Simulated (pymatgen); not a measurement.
# Diffraction lines of TbTe₃

TbTe₃ is orthorhombic, space group Cmcm (No. 63). The neutron powder pattern was calculated from the crystal structure from 5° to 45° for neutrons of 1.494 Å (kinematic theory, the nuclei alone scatter, the atoms at rest). Lines under 0.5 % of the strongest are left out.

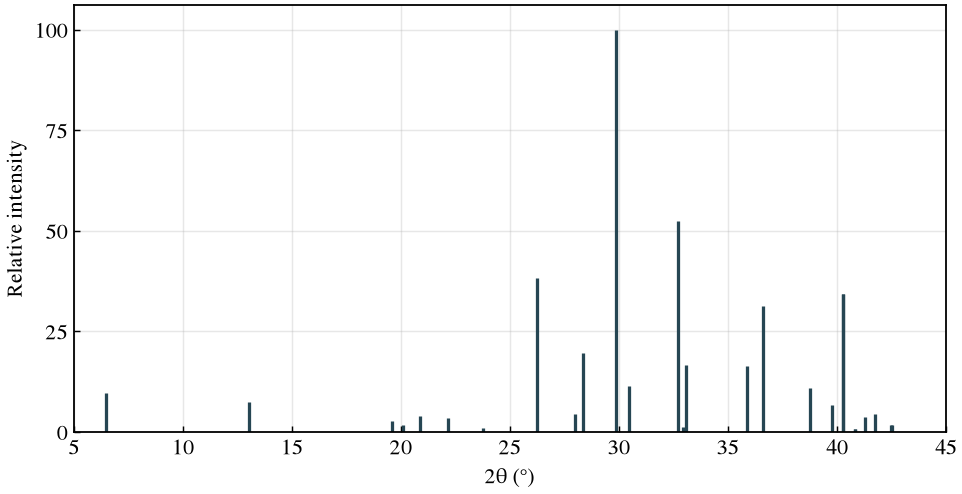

## Exercises

1. Which spacing of lattice planes gives the strongest line?
2. Where would the line at 36.63° stand with neutrons of 1.15 Å?

## Answers

1. d = λ / (2 sin θ) = 1.4940 / (2 × sin 14.950°) = 2.896 Å; the planes are (131).
2. The spacing stays at 2.377 Å, so sin θ = 1.15 / (2 × 2.377) = 0.2419 and 2θ = 28.0°.

Cost of the run (pymatgen, neutron powder pattern, TbTe3): 1.2 s of wall time on 1 thread of Arm Neoverse V2, shared host.
